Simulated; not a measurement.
**LaRuSi$_{3}$ (charge +0.25): single-point calculation**

- system: LaRuSi$_{3}$ (I4mm, 5 atoms in the cell, total charge +0.25)
- method: DFT PBE, scalar-relativistic, plane waves, PAW, no spin polarisation

The structure derives from a Materials Project entry. Figures and captions count atoms from 1; the log counts them from 0 in places.

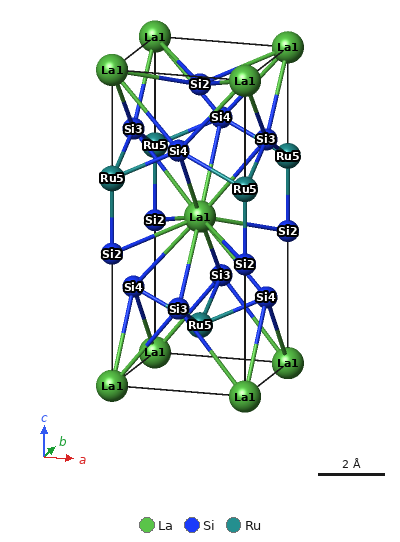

Figure 1. The input geometry (ball-and-stick view of the cell 2 times as large as that of the calculation, set on its symmetry axes, seen slightly off an axis; atoms are numbered from 1 in the order of the input).

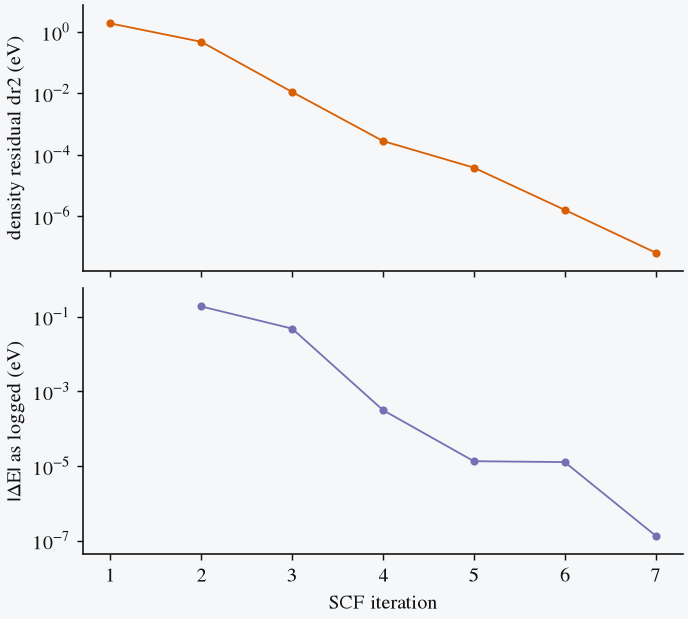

Figure 2. Convergence of the self-consistent field: density residual dr2 and size of the energy change against the SCF iteration. The residual falls at every step.

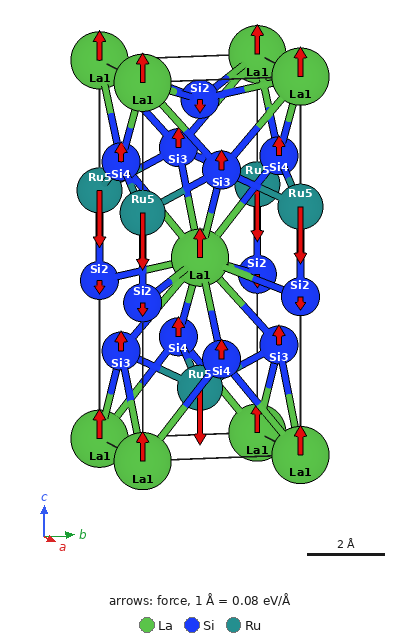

Figure 3. Forces on the atoms as red arrows (ball-and-stick view of the cell 2 times as large as that of the calculation, set on its symmetry axes, seen slightly off an axis; atoms are numbered from 1 in the order of the input). The largest act on Ru5 (0.12 eV/Å); La1 (0.06 eV/Å); Si3, Si4 (0.04 eV/Å). The geometry is not a stationary point of this energy.

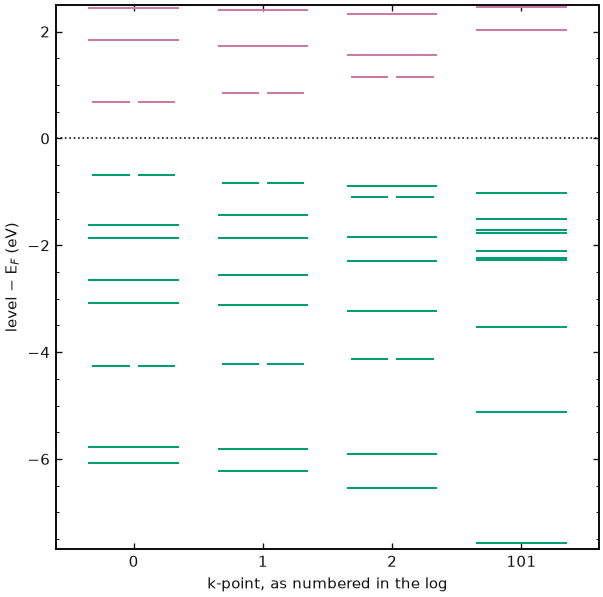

Figure 4. Kohn–Sham levels near the Fermi level (dotted) at the few k-points that the log prints; levels within 0.02 eV of each other stand side by side. The system is metallic on the full mesh.

The input that produced these results follows, with the program's output.

**The input**
```yaml
crystal:
  lattice:
    - [4.26545732, 0.0, 0.0]
    - [0.0, 4.26545732, 0.0]
    - [-2.13272866, -2.13272866, 4.98223261]
  atoms:
    - { symbol: La, position: [0.99929371, 0.99929371, 0.99858742] }
    - { symbol: Si, position: [0.41772753, 0.41772753, 0.83545506] }
    - { symbol: Si, position: [0.76066472, 0.26066472, 0.52132944] }
    - { symbol: Si, position: [0.26066472, 0.76066472, 0.52132944] }
    - { symbol: Ru, position: [0.65565031, 0.65565031, 0.31130062] }
total_charge: 0.25
basis:
  ecutwfc: 420
  fft_grid_basis: typed
kpoints:
  mp_grid: { grid: [10, 10, 10] }
hamiltonian:
  xc: pbe
  pseudopotentials: { kind: paw }
scf:
  occupations: { method: gaussian, width: 0.05 }
output:
  forces: true
  stress: true
  eigenvalues: true
  bader: true
  write_density: true
  volumetric_format: npy
```

Launched with:
```bash
dft run input.yaml --threads 2 --pin off --max-ram 4096MiB --backend cpu --events-out ev --progress --plain --runs-dir out
```

**The program's output**
```
Engine: dft, aarch64-unknown-linux-gnu
Pseudopotentials: kind: paw
Pseudopotential: La, paw, valence charge 11, recommended cutoff 420 eV (normal), La.paw
Pseudopotential: Si, paw, valence charge 4, recommended cutoff 420 eV (normal), Si.paw
Pseudopotential: Ru, paw, valence charge 16, recommended cutoff 420 eV (normal), Ru.paw
Functional definition: PBE
  parameter kappa = 0.804
  parameter beta = 0.06672455060314922
  exchange = pbe_x(kappa = kappa, mu = beta*pi^2/3)
  correlation = pbe_c(beta = beta)
Crystal: 5 atoms, lattice volume = 90.647 Å³
Basis set: ecut = 420 eV, 1761 PW (Γ), exchange–correlation on 60×60×80 points (8 copies of the dense FFT grid, shifted against one another)
Bands: 25, of which v1, the nominal top of the filled ones, is band 19 counted from 1 (18 counted from 0)
Symmetry: 8 space group operations
Space group: I4mm (ITA 107), of the structure as read, at distance tolerance 4.5e-5 Å
k-points: 102 of 1000 (time reversal used)
Non-local potential: La, projectors of the file, l = 0: 3, l = 1: 2, l = 2: 2, l = 3: 3
Non-local potential: Si, projectors of the file, l = 0: 2, l = 1: 2, l = 2: 2
Non-local potential: Ru, projectors of the file, l = 0: 3, l = 1: 2, l = 2: 2, l = 3: 1
PAW form: soft (Blöchl's): semilocal exchange-correlation on the pseudo side does not see the compensation charge
PAW one-centre angular grid: La, 590 points (default); XC on 64 Gauss nodes
PAW one-centre angular grid: Si, 110 points (default); XC on 64 Gauss nodes
PAW one-centre angular grid: Ru, 590 points (default); XC on 64 Gauss nodes
Initial density: superposition of atomic densities (neutral atoms scaled as one to the charged cell's electrons: chi_scale 0, normalization atom), corrected by the library's trained network
Initial wavefunctions: pseudopotential atomic-orbital guess
Functional: x = pbe(κ = 0.804, μ = 0.2195149727645171), c = pbe(β = 0.06672455060314922)
SCF iter   1: F=—  HF=-14043.143933 eV  |F-HF|=—  |Δ(HF+E_count)|=         —  Δρ=3.29e-2  dr2=1.90e0  ethr=1.77e-3  ⟨swp⟩=5.7  Hψ=11675  notcnv=0
preconditioner: auto → Kerker (q_TF=auto, 2.368 Å⁻¹)  [metal: Δε(μ)=0.009 eV  Ē_g=8.308 eV  σ=0.050 eV  W_gap=0.10  n_scr=14 (ndim 8)  ℏωp=20.9 eV  f_vac=0.000  D(μ)=2.49/eV (n_scr^D=14)]
SCF iter   2: F=—  HF=-14042.955747 eV  |F-HF|=—  |Δ(HF+E_count)|=   1.88e-1  Δρ=1.82e-2  dr2=4.79e-1  ethr=1.77e-3  ⟨swp⟩=2.8  Hψ=5952  notcnv=0  defer=118
SCF iter   3: F=—  HF=-14042.907746 eV  |F-HF|=—  |Δ(HF+E_count)|=   4.80e-2  Δρ=2.57e-3  dr2=1.11e-2  ethr=1.24e-3  ⟨swp⟩=2.1  Hψ=3598  notcnv=0  defer=129
SCF iter   4: F=—  HF=-14042.907430 eV  |F-HF|=—  |Δ(HF+E_count)|=   3.15e-4  Δρ=4.85e-4  dr2=2.80e-4  ethr=2.88e-5  ⟨swp⟩=2.4  Hψ=5027  notcnv=0  defer=134
SCF iter   5: F=—  HF=-14042.907417 eV  |F-HF|=—  |Δ(HF+E_count)|=   1.35e-5  Δρ=1.95e-4  dr2=3.80e-5  ethr=7.21e-7  ⟨swp⟩=2.1  Hψ=3406  notcnv=0  defer=134
SCF iter   6: F=—  HF=-14042.907404 eV  |F-HF|=—  |Δ(HF+E_count)|=   1.28e-5  Δρ=4.00e-5  dr2=1.60e-6  ethr=9.81e-8  ⟨swp⟩=2.7  Hψ=4425  notcnv=0  defer=133
SCF iter   7: F=-14042.907404 eV  HF=-14042.907404 eV  |F-HF|=1.46e-11  |Δ(HF+E_count)|=   1.37e-7  Δρ=7.25e-6  dr2=6.47e-8  ethr=2.58e-10  ⟨swp⟩=11.2  Hψ=13798  notcnv=0
SCF 1 converged in 7 iterations: F = -14042.907404 eV  dr2 = 6.47e-8
  greatest PAW one-centre occupation: 0.998 electrons in one spin orbital (limit 2), on the Ru atom at site 4 (counted from 0), in its partial waves of l = 0
SCF converged after 7 iterations
Free energy (F): -14042.907404 eV
Harris-Foulkes:  -14042.907404 eV  (|F-HF|=1.46e-11)
Internal energy: -14042.904081 eV  (E = F + TS)
E sigma→0 (E₀):  -14042.905742 eV
Entropy (-TS):   -0.003323 eV (-0.665 meV/atom)
Fermi energy:    12.532327 eV
--- Per-component energies (eV) ---
  E_band       = -155.110606
  E_kinetic    = 830.265647
  E_local      = -2609.029845  (includes V_loc(G=0)·N_el)
  E_nonlocal   = 514.138884
  E_hartree    = 965.546361
  E_xc         = -496.840761
  E_vxc        = -529.007063  (∫ρ·V_xc dr)
  E_paw        = -10414.952865  (= ΣΔE_a)
  E_vpaw       = -292.570274  (= ΣTr[D̂ρ^β])
  E_aug_tail   = -0.000137  (compensation charges beyond the density's cutoff)
  E_ewald      = -2832.031363
  E_smearing   = -0.003323  (= −TS)
  E_closure    = -0.000000  (closes the sum)
  E_deformation_potential = 5.155104  (in the stress; not in F)
  Σ components = -14042.907404   (vs F -14042.907404, Δ=0.00e0)
--- Forces (eV/Å), atoms counted from 1 ---
  atom   1  La     0.00000000     0.00000000     0.06437689
  atom   2  Si    -0.00000000     0.00000000    -0.03009163
  atom   3  Si    -0.00000000     0.00000000     0.04417269
  atom   4  Si     0.00000000     0.00000000     0.04417269
  atom   5  Ru     0.00000000     0.00000000    -0.12267571
  max |Σ_I F_I| component: 4.51e-5 eV/Å
--- Stress (GPa, compression-positive) ---
        3.111291       0.000000       0.000000
        0.000000       3.111291       0.000000
       -0.000000       0.000000       3.371360
  P = ⅓ Tr σ = 3.1980 GPa (31.980 kbar)
--- Band table (eV; the first three rows and the last of 102) ---
  k-point 0: bands = ["-59.4710", "-29.5413", "-29.5360", "-29.5360", "-19.3795", "-3.3316", "-3.0887", "-3.0887", "1.5217", "6.4546", "6.7493", "8.2673", "8.2673", "9.4546", "9.8774", "10.6642", "10.9041", "11.8396", "11.8396", "13.2222", "13.2222", "14.3666", "14.9668", "15.0770", "15.1635"]
  k-point 1: bands = ["-59.4710", "-29.5413", "-29.5360", "-29.5360", "-19.3792", "-3.3484", "-3.0891", "-3.0891", "1.5947", "6.3177", "6.7145", "8.3036", "8.3036", "9.4229", "9.9768", "10.6726", "11.1056", "11.7050", "11.7050", "13.3818", "13.3818", "14.2661", "14.9418", "15.0663", "15.1409"]
  k-point 2: bands = ["-59.4710", "-29.5414", "-29.5360", "-29.5360", "-19.3786", "-3.3910", "-3.0904", "-3.0904", "1.7940", "5.9927", "6.6298", "8.4038", "8.4038", "9.2956", "10.2440", "10.6948", "11.4324", "11.4324", "11.6464", "13.6856", "13.6856", "14.0909", "14.8550", "15.0357", "15.0824"]
  k-point 101: bands = ["-59.4708", "-29.5402", "-29.5399", "-29.5399", "-19.3451", "-3.3942", "-3.3867", "-3.2505", "4.1776", "4.8301", "4.9537", "7.4147", "9.0074", "10.2569", "10.2974", "10.4238", "10.7698", "10.8218", "11.0312", "11.5201", "14.5571", "14.9877", "15.0777", "15.2888", "15.2931"]
--- Bader charges: 5 sites ---
  site symbol  charge [e]  shift [e]
     0     La      1.4877     0.0000
     1     Si     -0.3243     0.0026
     2     Si      0.1511     0.0008
     3     Si      0.1511     0.0008
     4     Ru     -1.2157     0.0042
  estimated error of the sums over rays = 1.2e-3 e
```

**Results in brief**

```json
{"quantity": "outcome", "value": "converged"}
{"quantity": "space group (tolerance 0.01 Å)", "value": "I4mm (107)"}
{"quantity": "electrons treated", "value": "38.750"}
{"quantity": "free energy", "value": "−14042.9074 eV"}
{"quantity": "Fermi energy", "value": "12.532 eV"}
{"quantity": "gap on the k-point mesh", "value": "none (metallic)"}
{"quantity": "pressure", "value": "3.20 GPa"}
{"quantity": "largest force (length of the vector)", "value": "0.123 eV/Å"}
{"quantity": "hardware", "value": "2 threads of Arm Neoverse N1, 60 GiB of memory available, shared host"}
{"quantity": "wall time", "value": "68 s (CPU time 2.2 min)"}
{"quantity": "peak memory", "value": "0.48 GiB"}
```
